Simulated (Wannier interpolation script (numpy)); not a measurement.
# Orbital and spin Hall conductivity of Rh

Rhodium (Rh) in the cubic space group Fm3̄m, with a = 3.796 Å. PBE with spin–orbit coupling in Quantum ESPRESSO, Wannier interpolation from 6 × 6 × 6 to 144 × 144 × 144 k-points, with Fermi occupations at 300 K. Both curves are the component with angular momentum along z, current along x and field along y. The orbital current counts angular momentum about the atoms, in d and f shells and in the p shells of p-block atoms. Counting the metals' outer p shells too can change it greatly.

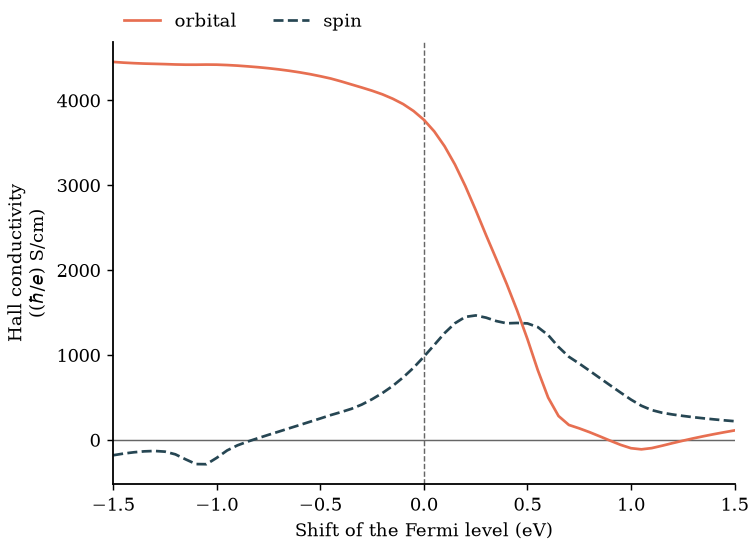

At the Fermi level the orbital Hall conductivity is 3770 (ħ/e) S/cm and the spin Hall conductivity 980 (ħ/e) S/cm. The orbital part is 3.8 times as large and has the same sign. The bands are held fixed while the Fermi level moves. The sum holds the intrinsic contribution only, without scattering.

Values given without a source come from calculations.

Wall times in the study that this comes from, which may hold more runs than are used here (PBE, spin-orbit, Rh, 1 atom, cutoff 1020.4 eV), on shared hosts:

| program | run | k-mesh | hardware | wall time |
| --- | --- | --- | --- | --- |
| Quantum ESPRESSO's pw.x | SCF | 9×9×9 | 2 MPI ranks of Intel Xeon 6975P-C (Granite Rapids) | 8.5 s |
| Quantum ESPRESSO's pw.x | states at fixed density | 6×6×6 | 2 MPI ranks of Intel Xeon 6975P-C (Granite Rapids) | 62 s |
| Wannier interpolation script | sums over meshes up to 144×144×144 | 6×6×6 | 2 threads of Intel Xeon 6975P-C (Granite Rapids) | 49 s |

Each time is that of one step. Some steps read the files of earlier runs, which need not all be listed here.
